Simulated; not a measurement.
# Single-point calculation of MnPt (part 1 of 2)

System: MnPt (2 atoms in the cell).
Method: DFT PBEsol, scalar-relativistic, plane waves, PAW, spin-polarised.

The structure derives from an entry of the Crystallography Open Database. It belongs to a series of runs on one base structure; here: all atoms moved at random, sigma 0.25 A a component, cell strained at random, sigma 0.03. Figures and captions count atoms from 1; the log counts them from 0 in places.

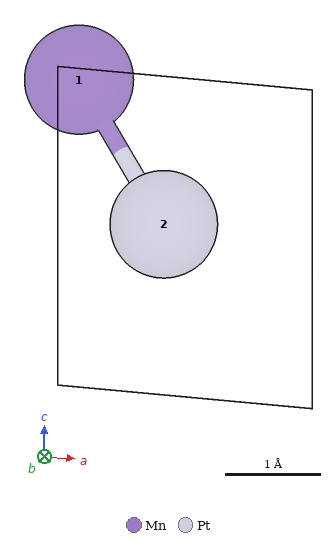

**Figure 1.** The structure (ball-and-stick view of the cell of the calculation, set on other vectors, along the b axis; atoms are numbered from 1 in the order of the input).

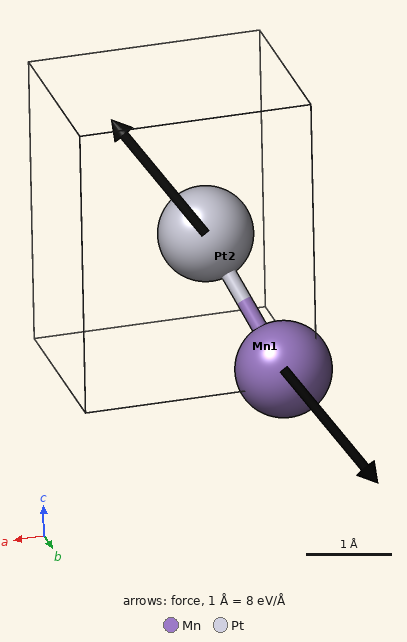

**Figure 2.** Forces on the atoms as black arrows (ball-and-stick view of the cell of the calculation, seen at an oblique angle; atoms are numbered from 1 in the order of the input). The largest act on Mn1 (14.06 eV/Å); Pt2 (14.06 eV/Å). The geometry is not a stationary point of this energy.

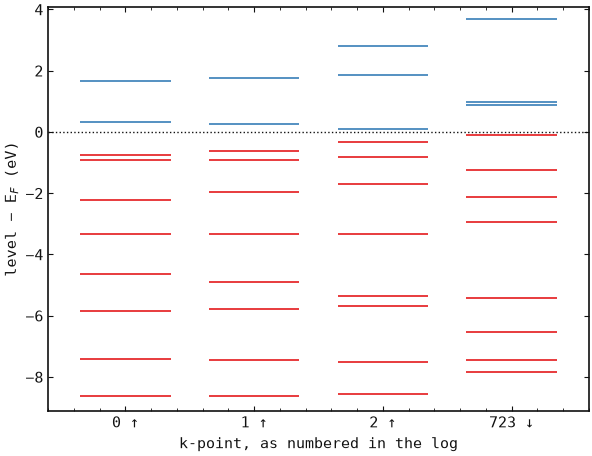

**Figure 3.** Kohn–Sham levels near the Fermi level (dotted) at the few k-points that the log prints; levels within 0.02 eV of each other stand side by side. The system is metallic on the full mesh.

The input that produced these results follows, with the program's output.

### The input
```yaml
crystal:
  lattice:
    - [2.7731599134, -0.0571771638, -0.1040026306]
    - [-0.0571771638, 2.6881010201, -0.1227180331]
    - [-0.1261279739, -0.1488248594, 3.358073747]
  atoms:
    - { symbol: Mn, position: [0.1236819593, -0.083370631, 0.0354256322], spin: 4.12 }
    - { symbol: Pt, position: [0.3763180407, 0.583370631, 0.4645743678], spin: 0.48 }
basis:
  ecutwfc: 420
kpoints:
  mp_grid: { grid: [12, 12, 10] }
hamiltonian:
  xc: pbesol
scf:
  occupations: { method: gaussian, width: 0.15 }
output:
  forces: true
  stress: true
  eigenvalues: true
  populations: true
magnetization:
  spin_polarized: true
```

Launched with:
```bash
dft run input.yaml --threads 1 --pin off --max-ram 2560MiB --backend cpu --events-out ev --progress --plain --runs-dir out
```

### Log
```
Engine: dft, x86_64-unknown-linux-gnu
Pseudopotentials: kind: paw
Pseudopotential: Mn, paw, valence charge 15, recommended cutoff 420 eV (normal), Mn.paw
Pseudopotential: Pt, paw, valence charge 18, recommended cutoff 420 eV (normal), Pt.paw
Functional definition: PBEsol
  exchange = pbesol_x
  correlation = pbesol_c
Crystal: 2 atoms, lattice volume = 24.934 Å³
Basis set: ecut = 420 eV, 491 PW (Γ), exchange–correlation on 40×36×48 points (8 copies of the dense FFT grid, shifted against one another)
Bands: 23, of which v1, the nominal top of the filled ones, is band 17 counted from 1 (16 counted from 0)
Symmetry: 1 space group operations
Space group: P1 (ITA 1), of the structure as read, at distance tolerance 2.9e-5 Å
Magnetic group: BNS 1.1 (UNI 1), of the structure as read, at distance tolerance 2.9e-5 Å
k-points: 724 of 1440 (time reversal used)
Non-local potential: Mn, projectors of the file, l = 0: 3, l = 1: 2, l = 2: 3, l = 3: 1
Non-local potential: Pt, projectors of the file, l = 0: 3, l = 1: 2, l = 2: 2, l = 3: 1
PAW form: soft (Blöchl's): semilocal exchange-correlation on the pseudo side does not see the compensation charge
PAW frozen core: Mn, regenerated for the run's functional, and the local potential with it (the file was generated under x = pbe(κ = 0.804, μ = 0.2195149727645171), c = pbe(β = 0.06672455060314922))
PAW frozen core: Pt, regenerated for the run's functional, and the local potential with it (the file was generated under x = pbe(κ = 0.804, μ = 0.2195149727645171), c = pbe(β = 0.06672455060314922))
PAW one-centre angular grid: Mn, 590 points (default); XC on 64 Gauss nodes
PAW one-centre angular grid: Pt, 590 points (default); XC on 64 Gauss nodes
Initial density: superposition of atomic densities (chi_scale 0.1, normalization cell)
Starting moments: Σ|m| = 4.6 μB on 2 of 2 sites
Initial wavefunctions: pseudopotential atomic-orbital guess
Functional: x = pbesol(κ = 0.804, μ = 0.12345679012345678), c = pbesol(β = 0.046)
SCF iter   1: F=—  HF=-16248.225116 eV  |F-HF|=—  |Δ(HF+E_count)|=         —  Δρ=2.20e-1 (↑2.20e-1 ↓1.58e-1)  dr2=2.56e0  dr2_m=7.57e0  M=1.513 μB ∫|m|=1.539 μB  β_m=0.30  ethr=3.10e-3  ⟨swp⟩=5.0  Hψ=126023  notcnv=0
Mixer restart at iter 1: flushing history
preconditioner: auto → none  [metal: Δε(μ)=0.001 eV  Ē_g=10.705 eV  σ=0.150 eV  W_gap=0.00  n_scr=8 (ndim 8)  ℏωp=30.7 eV  f_vac=0.000  D(μ)=2.42/eV (n_scr^D=28)  sad-step TF]
SCF iter   2: F=—  HF=-16246.806718 eV  |F-HF|=—  |Δ(HF+E_count)|=    1.42e0  Δρ=1.07e-1 (↑1.04e-1 ↓1.07e-1)  dr2=1.40e0  dr2_m=2.25e0  M=1.907 μB ∫|m|=1.926 μB  β_m=0.47  ethr=3.10e-3  ⟨swp⟩=2.0  Hψ=51727  notcnv=0  defer=1832
SCF iter   3: F=—  HF=-16248.928381 eV  |F-HF|=—  |Δ(HF+E_count)|=    2.12e0  Δρ=1.31e-1 (↑1.31e-1 ↓5.03e-2)  dr2=2.05e0  dr2_m=1.72e0  M=1.230 μB ∫|m|=1.259 μB  β_m=0.38  ethr=3.10e-3  ⟨swp⟩=3.3  Hψ=70138  notcnv=0  defer=1832
SCF iter   4: F=—  HF=-16248.330343 eV  |F-HF|=—  |Δ(HF+E_count)|=   5.98e-1  Δρ=3.92e-2 (↑3.63e-2 ↓3.92e-2)  dr2=1.53e-2  dr2_m=3.21e-1  M=1.375 μB ∫|m|=1.404 μB  β_m=0.60  ethr=3.10e-3  ⟨swp⟩=2.1  Hψ=53198  notcnv=0  defer=1790
SCF iter   5: F=—  HF=-16248.449579 eV  |F-HF|=—  |Δ(HF+E_count)|=   1.19e-1  Δρ=3.26e-2 (↑3.26e-2 ↓1.03e-2)  dr2=1.36e-1  dr2_m=9.41e-2  M=0.767 μB ∫|m|=0.795 μB  β_m=0.65  ethr=4.62e-5  ⟨swp⟩=2.6  Hψ=74899  notcnv=0  defer=1785
SCF iter   6: F=—  HF=-16248.452597 eV  |F-HF|=—  |Δ(HF+E_count)|=   3.02e-3  Δρ=1.75e-2 (↑1.75e-2 ↓1.49e-2)  dr2=6.12e-3  dr2_m=5.89e-2  M=0.778 μB ∫|m|=0.801 μB  β_m=0.76  ethr=4.62e-5  ⟨swp⟩=2.0  Hψ=70452  notcnv=0  defer=1847
SCF iter   7: F=—  HF=-16248.453807 eV  |F-HF|=—  |Δ(HF+E_count)|=   1.21e-3  Δρ=1.34e-2 (↑1.34e-2 ↓6.19e-3)  dr2=1.55e-2  dr2_m=2.11e-2  M=0.596 μB ∫|m|=0.611 μB  β_m=0.88  ethr=1.86e-5  ⟨swp⟩=2.0  Hψ=57249  notcnv=0  defer=1735
SCF iter   8: F=—  HF=-16248.455148 eV  |F-HF|=—  |Δ(HF+E_count)|=   1.34e-3  Δρ=6.28e-3 (↑6.28e-3 ↓1.48e-3)  dr2=7.93e-3  dr2_m=2.72e-3  M=0.460 μB ∫|m|=0.470 μB  β_m=0.80  ethr=1.86e-5  ⟨swp⟩=2.0  Hψ=49387  notcnv=0  defer=1737
SCF iter   9: F=—  HF=-16248.454414 eV  |F-HF|=—  |Δ(HF+E_count)|=   7.34e-4  Δρ=3.08e-3 (↑3.08e-3 ↓2.40e-3)  dr2=1.27e-4  dr2_m=1.70e-3  M=0.460 μB ∫|m|=0.469 μB  β_m=0.90  ethr=1.86e-5  ⟨swp⟩=2.6  Hψ=48950  notcnv=0  defer=1729
SCF iter  10: F=—  HF=-16248.454378 eV  |F-HF|=—  |Δ(HF+E_count)|=   3.55e-5  Δρ=3.97e-4 (↑3.97e-4 ↓3.46e-4)  dr2=4.47e-5  dr2_m=1.91e-5  M=0.389 μB ∫|m|=0.396 μB  β_m=0.95  ethr=3.85e-7  ⟨swp⟩=2.1  Hψ=58121  notcnv=0  defer=1715
SCF iter  11: F=—  HF=-16248.454379 eV  |F-HF|=—  |Δ(HF+E_count)|=   8.89e-7  Δρ=1.85e-4 (↑1.85e-4 ↓1.22e-4)  dr2=1.20e-5  dr2_m=2.53e-6  M=0.383 μB ∫|m|=0.390 μB  β_m=0.97  ethr=1.35e-7  ⟨swp⟩=2.0  Hψ=50908  notcnv=0  defer=1699
SCF iter  12: F=—  HF=-16248.454379 eV  |F-HF|=—  |Δ(HF+E_count)|=   3.92e-7  Δρ=6.44e-5 (↑6.44e-5 ↓6.30e-5)  dr2=4.24e-6  dr2_m=9.04e-8  M=0.381 μB ∫|m|=0.388 μB  β_m=0.79  ethr=3.64e-8  ⟨swp⟩=2.0  Hψ=47588  notcnv=0  defer=1699
SCF iter  13: F=—  HF=-16248.454378 eV  |F-HF|=—  |Δ(HF+E_count)|=   1.08e-6  Δρ=4.71e-5 (↑2.06e-5 ↓4.71e-5)  dr2=4.68e-7  dr2_m=1.96e-7  M=0.381 μB ∫|m|=0.388 μB  β_m=0.73  ethr=1.29e-8  ⟨swp⟩=2.0  Hψ=45639  notcnv=0  defer=1699
SCF iter  14: F=—  HF=-16248.454378 eV  |F-HF|=—  |Δ(HF+E_count)|=   3.47e-8  Δρ=1.44e-5 (↑1.44e-5 ↓1.32e-5)  dr2=3.16e-9  dr2_m=4.27e-8  M=0.382 μB ∫|m|=0.389 μB  β_m=0.84  ethr=1.42e-9  ⟨swp⟩=2.4  Hψ=47767  notcnv=0  defer=1699
SCF iter  15: F=—  HF=-16248.454378 eV  |F-HF|=—  |Δ(HF+E_count)|=  3.29e-10  Δρ=2.17e-6 (↑2.17e-6 ↓1.36e-6)  dr2=1.20e-9  dr2_m=4.33e-10  M=0.382 μB ∫|m|=0.389 μB  β_m=0.79  ethr=9.58e-12  ⟨swp⟩=2.4  Hψ=57960  notcnv=0  defer=1699
SCF iter  16: F=-16248.454378 eV  HF=-16248.454378 eV  |F-HF|=1.51e-10  |Δ(HF+E_count)|=  3.44e-10  Δρ=7.20e-7 (↑7.20e-7 ↓5.22e-7)  dr2=1.99e-10  dr2_m=5.51e-11  M=0.382 μB ∫|m|=0.389 μB  ethr=3.64e-12  ⟨swp⟩=6.8  Hψ=115712  notcnv=0
SCF 1 converged in 16 iterations: F = -16248.454378 eV  dr2 = 1.99e-10
  greatest PAW one-centre occupation: 1.003 electrons in one spin orbital (limit 2), on the Mn atom at site 0 (counted from 0), in its partial waves of l = 1
Starting moments: Σ|m| = 6 μB on 2 of 2 sites
```

The PBEsol single point behind this (2 atoms in its input) took 4.1 min (wall time) on one thread of virtual AMD Turin (Zen 5), with a peak memory of 1.1 GiB. The host was shared, and the program was a development build.
